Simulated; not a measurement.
**W4S8N: geometry relaxation (part 1 of 3)**

The run: geometry relaxation of W4S8N (slab, 13 atoms in the cell). Method and program: DFT PBE+D3(BJ), scalar-relativistic, plane waves, PAW, PAW set soft_1, spin-polarised.

The structure derives from an entry of the Crystallography Open Database. The input holds or restrains some coordinates. Forces given for the steps count only the free coordinates. Figures and captions count atoms from 1; the log counts them from 0 in places.

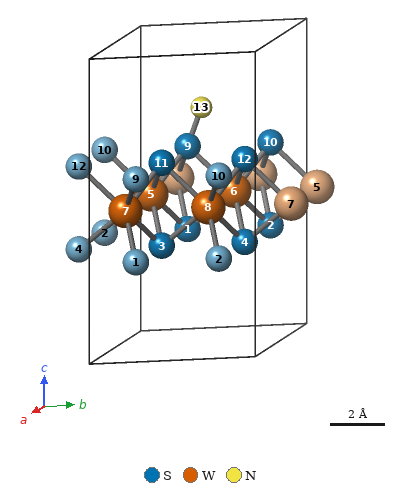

Fig. 1: The structure as given in the input (ball-and-stick view of the cell of the calculation, with the vacuum cut short, seen slightly off an axis; neighbours outside the cell are drawn fainter; atoms are numbered from 1 in the order of the input). An atom can appear more than once, as a periodic image.

### Input file
```yaml
crystal:
  lattice:
    - [6.3190915435, 0.0, 0.0]
    - [-3.1595457717, 5.4724938055, 0.0]
    - [0.0, 0.0, 18.6521288227]
  atoms:
    - { symbol: S, position: [0.1666666667, 0.3333333333, 0.2144527329] }
    - { symbol: S, position: [0.1666666667, 0.8333333333, 0.2144527329] }
    - { symbol: S, position: [0.6666666667, 0.3333333333, 0.2144527329] }
    - { symbol: S, position: [0.6666666667, 0.8333333333, 0.2144527329] }
    - { symbol: W, position: [0.3333333333, 0.1666666667, 0.2989505585] }
    - { symbol: W, position: [0.3333333333, 0.6666666667, 0.2989505585] }
    - { symbol: W, position: [0.8333333333, 0.1666666667, 0.2989505585] }
    - { symbol: W, position: [0.8333333333, 0.6666666667, 0.2989505585] }
    - { symbol: S, position: [0.1666666667, 0.3333333333, 0.383448393] }
    - { symbol: S, position: [0.1666666667, 0.8333333333, 0.383448393] }
    - { symbol: S, position: [0.6666666667, 0.3333333333, 0.383448393] }
    - { symbol: S, position: [0.6666666667, 0.8333333333, 0.383448393] }
    - { symbol: "N", position: [0.1666666667, 0.4166666667, 0.4613004048], spin: 3.0 }
basis:
  ecutwfc: 420
kpoints:
  mp_grid: { grid: [6, 6, 1] }
hamiltonian:
  xc: pbe
  pseudopotentials: { kind: paw, paw: { folder: soft_1 } }
  dispersion: d3bj
scf:
  occupations: { method: gaussian, width: 0.05 }
output:
  forces: true
  eigenvalues: true
  populations: true
magnetization:
  spin_polarized: true
relax:
  adjacent_minimum: "off"
  f_tol: 0.025
  max_steps: 16
  constraints:
    - { sites: [0, 1, 2, 3, 4, 5, 6, 7, 8, 9, 10, 11] }
    - { sites: [12], fix: xy }
efield:
  axis: 3
  dipole_correction: true
  ramp_width: 0.04
```

Machine: 4 threads of Arm Neoverse V2, 24 GiB of memory available, shared host.

Run as:
```bash
dft run input.yaml --threads 4 --pin off --max-ram 12288MiB --backend cpu --events-out ev --progress --plain --runs-dir out
```

### The program's output
```
Engine: dft, aarch64-unknown-linux-gnu
Pseudopotentials: kind: paw
Pseudopotential: S, paw, valence charge 6, recommended cutoff 420 eV (normal), [file]
Pseudopotential: W, paw, valence charge 14, recommended cutoff 420 eV (normal), [file]
Pseudopotential: N, paw, valence charge 5, recommended cutoff 420 eV (normal), [file]
Functional definition: PBE
  parameter kappa = 0.804
  parameter beta = 0.06672455060314922
  exchange = pbe_x(kappa = kappa, mu = beta*pi^2/3)
  correlation = pbe_c(beta = beta)
Crystal: 13 atoms, lattice volume = 645.013 Å³
Basis set: ecut = 420 eV, 12639 PW (Γ), exchange–correlation on 90×90×250 points (8 copies of the dense FFT grid, shifted against one another)
Bands: 69, of which v1, the nominal top of the filled ones, is band 55 counted from 1 (54 counted from 0)
Symmetry: 1 space group operations
k-points: 20 of 36 (time reversal used)
Non-local potential: S, projectors of the file, l = 0: 2, l = 1: 2, l = 2: 1
Non-local potential: W, projectors of the file, l = 0: 3, l = 1: 2, l = 2: 2, l = 3: 1
Non-local potential: N, projectors of the file, l = 0: 2, l = 1: 2, l = 2: 1
PAW form: soft (Blöchl's): semilocal exchange-correlation on the pseudo side does not see the compensation charge
PAW one-centre angular grid: S, 110 points (default); XC on 64 Gauss nodes
PAW one-centre angular grid: W, 590 points (default); XC on 64 Gauss nodes
PAW one-centre angular grid: N, 110 points (default); XC on 64 Gauss nodes
Initial density: superposition of atomic densities (neutral atoms: chi_scale 0, normalization atom)
Starting moments: Σ|m| = 3 μB on 1 of 13 sites
Initial wavefunctions: pseudopotential atomic-orbital guess
Functional: x = pbe(κ = 0.804, μ = 0.2195149727645171), c = pbe(β = 0.06672455060314922)
SCF iter   1: F=—  HF=-49152.218536 eV  |F-HF|=—  |Δ(HF+E_count)|=         —  Δρ=2.39e-2 (↑1.82e-2 ↓2.39e-2)  dr2=5.88e0  dr2_m=1.40e0  M=1.000 μB ∫|m|=1.642 μB  β_m=0.45  ethr=3.10e-3  p=0.000 e·Å  D=9.93e-8 V/Å  ΔV_dip=-0.00 eV  dr2_dipole=2.12e-4  V_vac-E_F(+/−)=5.32/5.32 eV  ⟨swp⟩=11.1  Hψ=15675  notcnv=0
Mixer restart at iter 1: flushing history
efield: sawtooth ramp at fractional position 0.8179 (placed from the atoms, in the widest stretch of the axis that holds none; the zero of the levels goes with the place), width 0.0400; the density the first Hamiltonian is built on has a dipole p = 0.000 e·Å; the dipole correction subtracts the counter field D = 9.93e-8 V/Å, which shifts the + side's vacuum level by -0.00 eV against the − side's; the planar-averaged density in the ramp window peaks in size at 9.9e-8 e/Å³
preconditioner: auto → LDOS  [metal: Δε(μ)=0.022 eV  Ē_g=8.819 eV  σ=0.050 eV  W_gap=0.24  n_scr=84 (ndim 8)  ℏωp=12.7 eV  f_vac=0.617  D(μ)=4.65/eV (n_scr^D=6)]
spin=Collinear: LDOS preconditioning applied to the charge; magnetization (m = ρ↑ − ρ↓) channel mixes plain (no charge-response kernel on spin).
SCF iter   2: F=—  HF=-49152.675782 eV  |F-HF|=—  |Δ(HF+E_count)|=   4.57e-1  Δρ=1.52e-2 (↑1.21e-2 ↓1.52e-2)  dr2=1.61e0  dr2_m=6.76e-1  M=1.000 μB ∫|m|=1.494 μB  β_m=1.00  ethr=3.10e-3  p=-0.081 e·Å  D=-2.27e-2 V/Å  ΔV_dip=0.42 eV  dr2_dipole=3.51e-3  V_vac-E_F(+/−)=5.46/5.03 eV  ⟨swp⟩=2.5  Hψ=4772  notcnv=0  defer=293  κ⁻¹=1.0e0(r=1)
preconditioner: auto → Resta (q_TF=auto, 2.029 Å⁻¹)  ε∞=3.1  [insulator: Δε(μ)=0.057 eV  Ē_g=8.816 eV  σ=0.050 eV  W_gap=0.55  n_scr=84 (ndim 8)  ℏωp=12.8 eV  f_vac=0.620  D(μ)=2.43/eV (n_scr^D=4)  ε∞_Penn≈3.1  vacuum switching on, ρ_ref=5.6e-3 e/Å³]
spin=Collinear: Resta preconditioning applied to the charge; magnetization (m = ρ↑ − ρ↓) channel mixes plain (no charge-response kernel on spin).
density mixer auto → broyden: gapped, with many states about μ (density of states about μ 0.33 of a free-electron gas's, 84 screened modes)
SCF iter   3: F=—  HF=-49153.585904 eV  |F-HF|=—  |Δ(HF+E_count)|=   9.10e-1  Δρ=4.53e-3 (↑4.45e-3 ↓4.53e-3)  dr2=2.45e-1  dr2_m=1.92e-2  M=1.000 μB ∫|m|=1.270 μB  β_m=1.00  ethr=1.48e-3  p=-0.180 e·Å  D=-5.06e-2 V/Å  ΔV_dip=0.94 eV  dr2_dipole=2.24e-4  V_vac-E_F(+/−)=5.91/4.96 eV  ⟨swp⟩=2.9  Hψ=4810  notcnv=0  defer=293  κ⁻¹=8.2e-2(r=2)
SCF iter   4: F=—  HF=-49154.011914 eV  |F-HF|=—  |Δ(HF+E_count)|=         —  Δρ=3.25e-3 (↑3.05e-3 ↓3.25e-3)  dr2=1.29e-1  dr2_m=1.60e-2  M=1.000 μB ∫|m|=1.133 μB  β_m=1.00  ethr=2.25e-4  p=-0.194 e·Å  D=-5.43e-2 V/Å  ΔV_dip=1.01 eV  dr2_dipole=3.21e-3  V_vac-E_F(+/−)=6.22/5.21 eV  ⟨swp⟩=2.6  Hψ=4558  notcnv=0  defer=286  κ⁻¹=8.2e-2(r=2)
SCF iter   5: F=—  HF=-49153.911289 eV  |F-HF|=—  |Δ(HF+E_count)|=   1.01e-1  Δρ=1.71e-3 (↑1.71e-3 ↓1.62e-3)  dr2=5.06e-2  dr2_m=2.16e-4  M=1.000 μB ∫|m|=1.115 μB  β_m=1.00  ethr=1.18e-4  p=-0.217 e·Å  D=-6.08e-2 V/Å  ΔV_dip=1.13 eV  dr2_dipole=5.15e-4  V_vac-E_F(+/−)=6.34/5.21 eV  ⟨swp⟩=2.1  Hψ=4195  notcnv=0  defer=289  κ⁻¹=7.5e-3(r=3)
SCF iter   6: F=—  HF=-49153.846528 eV  |F-HF|=—  |Δ(HF+E_count)|=   6.48e-2  Δρ=9.04e-4 (↑8.13e-4 ↓9.04e-4)  dr2=9.28e-3  dr2_m=1.44e-3  M=1.000 μB ∫|m|=1.125 μB  β_m=1.00  ethr=4.64e-5  p=-0.235 e·Å  D=-6.58e-2 V/Å  ΔV_dip=1.23 eV  dr2_dipole=4.88e-5  V_vac-E_F(+/−)=6.41/5.19 eV  ⟨swp⟩=2.1  Hψ=4511  notcnv=0  defer=289  κ⁻¹=1.3e-3(r=4)
SCF iter   7: F=—  HF=-49153.843548 eV  |F-HF|=—  |Δ(HF+E_count)|=   2.98e-3  Δρ=3.69e-4 (↑2.55e-4 ↓3.69e-4)  dr2=1.80e-3  dr2_m=1.31e-4  M=1.000 μB ∫|m|=1.149 μB  β_m=1.00  ethr=8.51e-6  p=-0.245 e·Å  D=-6.86e-2 V/Å  ΔV_dip=1.28 eV  dr2_dipole=4.35e-5  V_vac-E_F(+/−)=6.39/5.11 eV  ⟨swp⟩=2.5  Hψ=4449  notcnv=0  defer=289  κ⁻¹=3.3e-4(r=5)
SCF iter   8: F=—  HF=-49153.844072 eV  |F-HF|=—  |Δ(HF+E_count)|=   5.24e-4  Δρ=1.56e-4 (↑1.56e-4 ↓1.38e-4)  dr2=4.50e-4  dr2_m=8.74e-6  M=1.000 μB ∫|m|=1.154 μB  β_m=1.00  ethr=1.66e-6  p=-0.243 e·Å  D=-6.81e-2 V/Å  ΔV_dip=1.27 eV  dr2_dipole=2.75e-6  V_vac-E_F(+/−)=6.37/5.10 eV  ⟨swp⟩=2.1  Hψ=4314  notcnv=0  defer=289  κ⁻¹=1.8e-4(r=6)
SCF iter   9: F=—  HF=-49153.844127 eV  |F-HF|=—  |Δ(HF+E_count)|=   5.49e-5  Δρ=8.51e-5 (↑6.94e-5 ↓8.51e-5)  dr2=9.03e-5  dr2_m=7.67e-6  M=1.000 μB ∫|m|=1.154 μB  β_m=1.00  ethr=4.13e-7  p=-0.244 e·Å  D=-6.84e-2 V/Å  ΔV_dip=1.28 eV  dr2_dipole=1.90e-6  V_vac-E_F(+/−)=6.38/5.10 eV  ⟨swp⟩=2.0  Hψ=4323  notcnv=0  defer=289  κ⁻¹=1.5e-5(r=7)
SCF iter  10: F=—  HF=-49153.844030 eV  |F-HF|=—  |Δ(HF+E_count)|=   9.72e-5  Δρ=6.11e-5 (↑3.92e-5 ↓6.11e-5)  dr2=3.06e-5  dr2_m=2.00e-6  M=1.000 μB ∫|m|=1.152 μB  β_m=1.00  ethr=8.29e-8  p=-0.243 e·Å  D=-6.83e-2 V/Å  ΔV_dip=1.27 eV  dr2_dipole=1.14e-7  V_vac-E_F(+/−)=6.38/5.11 eV  ⟨swp⟩=2.0  Hψ=4301  notcnv=0  defer=289  κ⁻¹=4.1e-6(r=8)
SCF iter  11: F=—  HF=-49153.844035 eV  |F-HF|=—  |Δ(HF+E_count)|=   5.70e-6  Δρ=4.17e-5 (↑2.91e-5 ↓4.17e-5)  dr2=1.42e-5  dr2_m=4.38e-7  M=1.000 μB ∫|m|=1.151 μB  β_m=1.00  ethr=2.81e-8  p=-0.243 e·Å  D=-6.82e-2 V/Å  ΔV_dip=1.27 eV  dr2_dipole=5.86e-8  V_vac-E_F(+/−)=6.38/5.11 eV  ⟨swp⟩=2.7  Hψ=4506  notcnv=0  defer=289  κ⁻¹=1.4e-6(r=8)
SCF iter  12: F=—  HF=-49153.844037 eV  |F-HF|=—  |Δ(HF+E_count)|=   2.09e-6  Δρ=1.97e-5 (↑1.97e-5 ↓9.91e-6)  dr2=2.70e-6  dr2_m=2.60e-7  M=1.000 μB ∫|m|=1.151 μB  β_m=1.00  ethr=1.30e-8  p=-0.243 e·Å  D=-6.81e-2 V/Å  ΔV_dip=1.27 eV  dr2_dipole=2.93e-9  V_vac-E_F(+/−)=6.38/5.11 eV  ⟨swp⟩=14.7  Hψ=15556  notcnv=0  κ⁻¹=1.4e-5(r=8)
SCF iter  13: F=—  HF=-49153.844039 eV  |F-HF|=—  |Δ(HF+E_count)|=   1.59e-6  Δρ=1.03e-5 (↑6.59e-6 ↓1.03e-5)  dr2=5.33e-7  dr2_m=3.17e-7  M=1.000 μB ∫|m|=1.151 μB  β_m=1.00  ethr=2.48e-9  p=-0.243 e·Å  D=-6.81e-2 V/Å  ΔV_dip=1.27 eV  dr2_dipole=2.62e-8  V_vac-E_F(+/−)=6.38/5.11 eV  ⟨swp⟩=4.7  Hψ=7570  notcnv=0  κ⁻¹=2.1e-5(r=8)
SCF iter  14: F=-49153.844040 eV  HF=-49153.844040 eV  |F-HF|=1.85e-7  |Δ(HF+E_count)|=   5.62e-7  Δρ=9.81e-6 (↑2.58e-6 ↓9.81e-6)  dr2=2.44e-7  dr2_m=1.66e-7  M=1.000 μB ∫|m|=1.151 μB  ethr=4.89e-10  p=-0.243 e·Å  D=-6.81e-2 V/Å  ΔV_dip=1.27 eV  dr2_dipole=7.84e-10  V_vac-E_F(+/−)=6.38/5.11 eV  ⟨swp⟩=3.9  Hψ=6912  notcnv=0
SCF 1 converged in 14 iterations: F = -49153.844040 eV  dr2 = 2.44e-7
  greatest PAW one-centre occupation: 0.999 electrons in one spin orbital (limit 2), on the W atom at site 7 (counted from 0), in its partial waves of l = 0
relax step   1: F+E_penalty+E_count = -49153.84403980 eV  Δ(F+E_penalty+E_count) = +0.000e0 eV  max|allowed force component| = 2.502e-1 eV/Å  Δτ_max = 0.0000 Å  (14 SCF iters, dr2 threshold 1.56e-5 eV, accepted)
Initial density: handed on by an earlier stage of this run
Starting moments: Σ|m| = 3 μB on 1 of 13 sites; this step starts from the density that it was given
Initial wavefunctions: those handed on with the density
iter 1 solved again at ethr=6.74e-8 eV; its pass at ethr=3.10e-3 eV (dr2=7.35e-5 eV) is discarded
```

Run time: the PBE+D3(BJ) relaxation behind this (13 atoms in its input) needed 3.3 min on 4 threads of Arm Neoverse V2. The machine was shared, so the time is rough. The program was a development build.
